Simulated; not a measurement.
## Molecular dynamics, with input and output: Ag2Te

The run: molecular dynamics of Ag2Te. Method and program: RKS revPBE-d3bjatm/def2-SVP.

The geometry comes from this level: r2SCAN-D4/def2-TZVP. Figures and captions count atoms from 1; the log counts them from 0 in places.

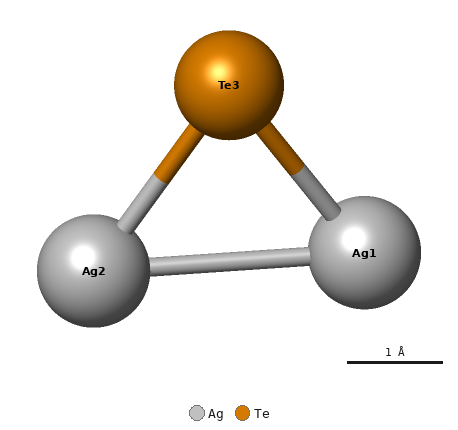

**Figure 1.** The starting structure (ball-and-stick view, seen at a tilt; atoms are numbered from 1 in the order of the input). Sticks mark near contacts.

**The input**
```yaml
crystal:
  periodic: [false, false, false]
  atoms:
    - {symbol: Ag, position_ang: [0.259311, -1.023274, -1.208208]}
    - {symbol: Ag, position_ang: [-1.032025, -0.165408, 1.217374]}
    - {symbol: Te, position_ang: [0.772715, 1.188682, -0.009166]}
basis:
  gaussian: {orbitals: def2-SVP}
hamiltonian: {xc: {name: revPBE}, dispersion: d3bjatm}
md: {timestep: 0.5 fs, n_steps: 15, ensemble: nve, temperature: 300, initial_velocities: maxwell_boltzmann, seed: 170}
scf: {omitted_lower_state_checks: [starts]}
```

Hardware: 4 threads of Arm Neoverse V2, 95 GiB of memory available, shared host.

Launch command:
```bash
dft run in.yaml --threads 4 --pin off --events-out ev --progress --plain --max-ram 3916MiB
```

**The program's output**
```
Functional definition: revPBE
  name "revPBE"
  cite "Zhang & Yang, Phys. Rev. Lett. 80, 890 (1998) doi:10.1103/PhysRevLett.80.890"
  cite "Perdew, Burke & Ernzerhof, Phys. Rev. Lett. 77, 3865 (1996) doi:10.1103/PhysRevLett.77.3865"
  parameter kappa = 1.245
  parameter beta = 0.06672455060314922
  exchange = pbe_x(kappa = kappa, mu = beta*pi^2/3)
  correlation = pbe_c(beta = beta)
these checks for a lower state are left out or cut short: starts
884 factors; their error is unknown
mean field evaluation 1: about -15294.1655 eV, gradient 3.3e1 eV
mean field evaluation 2: about -15281.2136 eV, gradient 7.8e1 eV
mean field evaluation 4: about -15296.9013 eV, gradient 4.8e0 eV
mean field evaluation 8: about -15296.9907 eV, gradient 3.0e-2 eV
mean field evaluation 16: about -15296.9770 eV, gradient 3.0e-5 eV
mean field -15296.97697106 eV, -562.1535350231 hartree, gradient 3.0e-5 eV, S^2 0.000000; 0 other end points of the search recorded, 0 dependent functions left out
the calculation of the forces begins
reference -15296.97701926 eV, -562.1535367942 hartree; 31, 31 occupied and 57, 57 virtual orbitals, 884 factors
md step     0: t =     0.00 fs  T =   300.0 K  F+E_penalty+E_count = -15297.23069517 eV  E_kin = 0.038778 eV  conserved = -15297.19191717 eV  (26 SCF iters)
these checks for a lower state are left out or cut short: starts, cluster_reference, orbital_swaps, neighbouring_geometries, increment
884 factors; their error is unknown
mean field -15296.97639386 eV, -562.1535138112 hartree, gradient 3.0e-5 eV, S^2 0.000000; 0 other end points of the search recorded, 0 dependent functions left out
[... from here on the field's lines of each further geometry are left out, up to the last ...]
md step     1: t =     0.50 fs  T =   295.6 K  F+E_penalty+E_count = -15297.23012155 eV  E_kin = 0.038204 eV  conserved = -15297.19191712 eV  (20 SCF iters)
md step     2: t =     1.00 fs  T =   291.2 K  F+E_penalty+E_count = -15297.22955594 eV  E_kin = 0.037639 eV  conserved = -15297.19191706 eV  (20 SCF iters)
md step     3: t =     1.50 fs  T =   286.9 K  F+E_penalty+E_count = -15297.22899935 eV  E_kin = 0.037082 eV  conserved = -15297.19191701 eV  (20 SCF iters)
md step     4: t =     2.00 fs  T =   282.7 K  F+E_penalty+E_count = -15297.22845279 eV  E_kin = 0.036536 eV  conserved = -15297.19191695 eV  (20 SCF iters)
md step     5: t =     2.50 fs  T =   278.5 K  F+E_penalty+E_count = -15297.22791726 eV  E_kin = 0.036000 eV  conserved = -15297.19191690 eV  (20 SCF iters)
md step     6: t =     3.00 fs  T =   274.5 K  F+E_penalty+E_count = -15297.22739372 eV  E_kin = 0.035477 eV  conserved = -15297.19191684 eV  (20 SCF iters)
md step     7: t =     3.50 fs  T =   270.5 K  F+E_penalty+E_count = -15297.22688314 eV  E_kin = 0.034966 eV  conserved = -15297.19191679 eV  (20 SCF iters)
md step     8: t =     4.00 fs  T =   266.7 K  F+E_penalty+E_count = -15297.22638647 eV  E_kin = 0.034470 eV  conserved = -15297.19191674 eV  (20 SCF iters)
md step     9: t =     4.50 fs  T =   262.9 K  F+E_penalty+E_count = -15297.22590462 eV  E_kin = 0.033988 eV  conserved = -15297.19191669 eV  (20 SCF iters)
md step    10: t =     5.00 fs  T =   259.3 K  F+E_penalty+E_count = -15297.22543850 eV  E_kin = 0.033522 eV  conserved = -15297.19191664 eV  (20 SCF iters)
md step    11: t =     5.50 fs  T =   255.9 K  F+E_penalty+E_count = -15297.22498899 eV  E_kin = 0.033072 eV  conserved = -15297.19191659 eV  (20 SCF iters)
md step    12: t =     6.00 fs  T =   252.5 K  F+E_penalty+E_count = -15297.22455695 eV  E_kin = 0.032640 eV  conserved = -15297.19191654 eV  (20 SCF iters)
md step    13: t =     6.50 fs  T =   249.3 K  F+E_penalty+E_count = -15297.22414319 eV  E_kin = 0.032227 eV  conserved = -15297.19191650 eV  (20 SCF iters)
md step    14: t =     7.00 fs  T =   246.3 K  F+E_penalty+E_count = -15297.22374853 eV  E_kin = 0.031832 eV  conserved = -15297.19191646 eV  (20 SCF iters)
the calculation of the forces begins
reference -15296.96968480 eV, -562.1532672580 hartree; 31, 31 occupied and 57, 57 virtual orbitals, 884 factors
these checks for a lower state are left out or cut short: starts
884 factors; their error is unknown
mean field evaluation 96: about -15296.9696 eV, gradient 2.4e-5 eV
mean field -15296.96963661 eV, -562.1532654870 hartree, gradient 2.4e-5 eV, S^2 0.000000; 0 other end points of the search recorded, 0 dependent functions left out
the calculation of the forces begins
reference -15296.96968480 eV, -562.1532672580 hartree; 31, 31 occupied and 57, 57 virtual orbitals, 884 factors
md step    15: t =     7.50 fs  T =   243.4 K  F+E_penalty+E_count = -15297.22337371 eV  E_kin = 0.031457 eV  conserved = -15297.19191642 eV  (13 SCF iters)
```

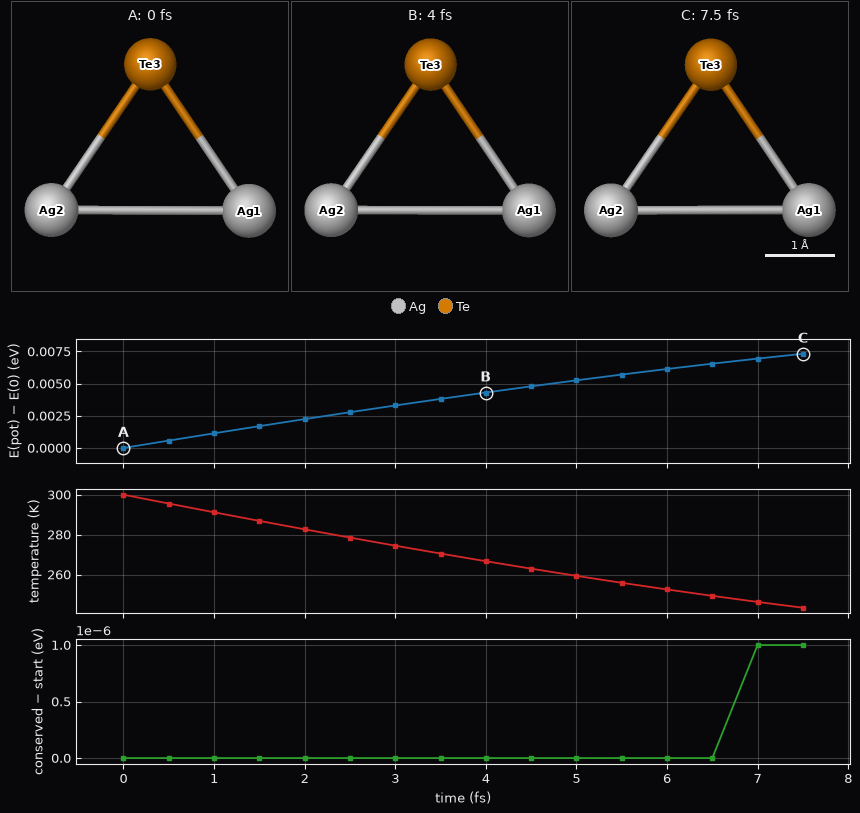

**Figure 2.** Frames of the molecular dynamics (ball-and-stick, seen on its broad side) above the curves, on which the letters mark them. The trajectory kept here has 16 frames over 7.5 fs. The temperature starts at 300 K, ranges from 243 to 300 K and averages 255 K over the second half. The potential energy ends 0.007 eV above its first value. The conserved quantity stays within 1e-06 eV. After an unweighted best fit of the last frame on the first, the root-mean-square displacement is 0.01 Å.

```
Total energy: -15297.22342191 eV, -562.1625919247 hartree
Atom 0 at     0.263971    -1.012875    -1.205525 Å, force    -0.033613    -0.643522    -0.501096 eV/Å
Atom 1 at    -1.037844    -0.167021     1.223662 Å, force    -0.391857    -0.151288     0.387254 eV/Å
Atom 2 at     0.773695     1.181254    -0.016750 Å, force     0.425470     0.794809     0.113842 eV/Å
Dipole moment:    -0.430294    -0.653993     0.011829 e Å
Checks for a lower state left out: starts
```

**Trajectory as extended XYZ (Å, eV, eV/Å), 16 frames, from step=0 to step=15**
```
3
Properties=species:S:1:pos:R:3:forces:R:3 step=0 time_fs=0.0 energy=-15297.23070 temperature=300.0
Ag    0.2593   -1.0233   -1.2082    0.0058  -0.4834  -0.4173
Ag   -1.0320   -0.1654    1.2174   -0.4401  -0.1855   0.4216
Te    0.7727    1.1887   -0.0092    0.4342   0.6689  -0.0043
3
Properties=species:S:1:pos:R:3:forces:R:3 step=1 time_fs=0.5 energy=-15297.23012 temperature=295.6
Ag    0.2596   -1.0225   -1.2080    0.0031  -0.4954  -0.4238
Ag   -1.0323   -0.1655    1.2177   -0.4381  -0.1840   0.4204
Te    0.7727    1.1881   -0.0097    0.4350   0.6793   0.0034
3
Properties=species:S:1:pos:R:3:forces:R:3 step=2 time_fs=1.0 energy=-15297.22956 temperature=291.2
Ag    0.2599   -1.0217   -1.2077    0.0003  -0.5071  -0.4302
Ag   -1.0327   -0.1656    1.2181   -0.4360  -0.1823   0.4191
Te    0.7727    1.1875   -0.0102    0.4357   0.6895   0.0111
3
Properties=species:S:1:pos:R:3:forces:R:3 step=3 time_fs=1.5 energy=-15297.22900 temperature=286.9
Ag    0.2602   -1.0210   -1.2075   -0.0024  -0.5188  -0.4365
Ag   -1.0330   -0.1657    1.2185   -0.4337  -0.1805   0.4175
Te    0.7728    1.1869   -0.0107    0.4361   0.6993   0.0190
3
Properties=species:S:1:pos:R:3:forces:R:3 step=4 time_fs=2.0 energy=-15297.22845 temperature=282.7
Ag    0.2606   -1.0202   -1.2073   -0.0051  -0.5302  -0.4426
Ag   -1.0334   -0.1658    1.2188   -0.4312  -0.1787   0.4158
Te    0.7728    1.1864   -0.0112    0.4363   0.7089   0.0268
3
Properties=species:S:1:pos:R:3:forces:R:3 step=5 time_fs=2.5 energy=-15297.22792 temperature=278.5
Ag    0.2609   -1.0195   -1.2071   -0.0078  -0.5415  -0.4487
Ag   -1.0337   -0.1658    1.2192   -0.4285  -0.1767   0.4140
Te    0.7728    1.1859   -0.0117    0.4363   0.7182   0.0347
3
Properties=species:S:1:pos:R:3:forces:R:3 step=6 time_fs=3.0 energy=-15297.22739 temperature=274.5
Ag    0.2612   -1.0188   -1.2069   -0.0105  -0.5527  -0.4546
Ag   -1.0341   -0.1659    1.2196   -0.4257  -0.1746   0.4120
Te    0.7729    1.1853   -0.0122    0.4362   0.7273   0.0426
3
Properties=species:S:1:pos:R:3:forces:R:3 step=7 time_fs=3.5 energy=-15297.22688 temperature=270.5
Ag    0.2615   -1.0181   -1.2067   -0.0131  -0.5636  -0.4603
Ag   -1.0345   -0.1661    1.2201   -0.4226  -0.1724   0.4099
Te    0.7729    1.1848   -0.0127    0.4358   0.7360   0.0505
3
Properties=species:S:1:pos:R:3:forces:R:3 step=8 time_fs=4.0 energy=-15297.22639 temperature=266.7
Ag    0.2618   -1.0174   -1.2065   -0.0158  -0.5744  -0.4659
Ag   -1.0349   -0.1662    1.2205   -0.4194  -0.1701   0.4076
Te    0.7730    1.1843   -0.0132    0.4352   0.7445   0.0584
3
Properties=species:S:1:pos:R:3:forces:R:3 step=9 time_fs=4.5 energy=-15297.22590 temperature=262.9
Ag    0.2621   -1.0167   -1.2063   -0.0184  -0.5849  -0.4714
Ag   -1.0353   -0.1663    1.2209   -0.4160  -0.1677   0.4051
Te    0.7731    1.1838   -0.0137    0.4344   0.7526   0.0663
3
Properties=species:S:1:pos:R:3:forces:R:3 step=10 time_fs=5.0 energy=-15297.22544 temperature=259.3
Ag    0.2624   -1.0160   -1.2062   -0.0210  -0.5952  -0.4768
Ag   -1.0357   -0.1664    1.2213   -0.4124  -0.1652   0.4025
Te    0.7732    1.1834   -0.0143    0.4334   0.7604   0.0743
3
Properties=species:S:1:pos:R:3:forces:R:3 step=11 time_fs=5.5 energy=-15297.22499 temperature=255.9
Ag    0.2627   -1.0154   -1.2060   -0.0236  -0.6053  -0.4819
Ag   -1.0361   -0.1665    1.2218   -0.4087  -0.1626   0.3997
Te    0.7733    1.1829   -0.0148    0.4322   0.7680   0.0822
3
Properties=species:S:1:pos:R:3:forces:R:3 step=12 time_fs=6.0 energy=-15297.22456 temperature=252.5
Ag    0.2630   -1.0147   -1.2059   -0.0261  -0.6152  -0.4870
Ag   -1.0365   -0.1666    1.2222   -0.4047  -0.1599   0.3968
Te    0.7734    1.1825   -0.0153    0.4308   0.7752   0.0901
3
Properties=species:S:1:pos:R:3:forces:R:3 step=13 time_fs=6.5 energy=-15297.22414 temperature=249.3
Ag    0.2634   -1.0141   -1.2057   -0.0287  -0.6249  -0.4918
Ag   -1.0369   -0.1668    1.2227   -0.4006  -0.1571   0.3938
Te    0.7735    1.1821   -0.0158    0.4293   0.7821   0.0981
3
Properties=species:S:1:pos:R:3:forces:R:3 step=14 time_fs=7.0 energy=-15297.22375 temperature=246.3
Ag    0.2637   -1.0135   -1.2056   -0.0311  -0.6343  -0.4966
Ag   -1.0374   -0.1669    1.2232   -0.3963  -0.1543   0.3906
Te    0.7736    1.1816   -0.0163    0.4275   0.7886   0.1060
3
Properties=species:S:1:pos:R:3:forces:R:3 step=15 time_fs=7.5 energy=-15297.22337 temperature=243.4
Ag    0.2640   -1.0129   -1.2055   -0.0336  -0.6435  -0.5011
Ag   -1.0378   -0.1670    1.2237   -0.3919  -0.1513   0.3873
Te    0.7737    1.1813   -0.0168    0.4255   0.7948   0.1138
```

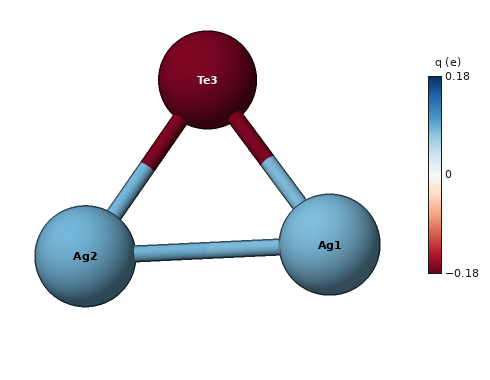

**Figure 3.** Mulliken charges, as the colour of each atom (ball-and-stick view, seen at a tilt; atoms are numbered from 1 in the order of the input). By element: Ag +0.08 to +0.09 and Te −0.17 e.

**Results in brief**

- outcome: finished
- mean temperature over the second half: 255 K
- trajectory: 15 steps, 7.5 fs
- ensemble: nve
- temperature in the input: 300 K
- time step: 0.5 fs
- potential energy (last step): −15297.2234 eV
- mean-field energy (last step): −15296.9697 eV
- dispersion energy (last step): −0.2537 eV
- SCF solution under orbital rotations (last step): stable
- largest force (length of the vector) (last step): 0.909 eV/Å
- dipole moment (last step): 3.76 D
- wall time: 13 s (CPU time 44 s)
- peak memory: 0.31 GiB

**Remarks**

So short a trajectory is not equilibrated.
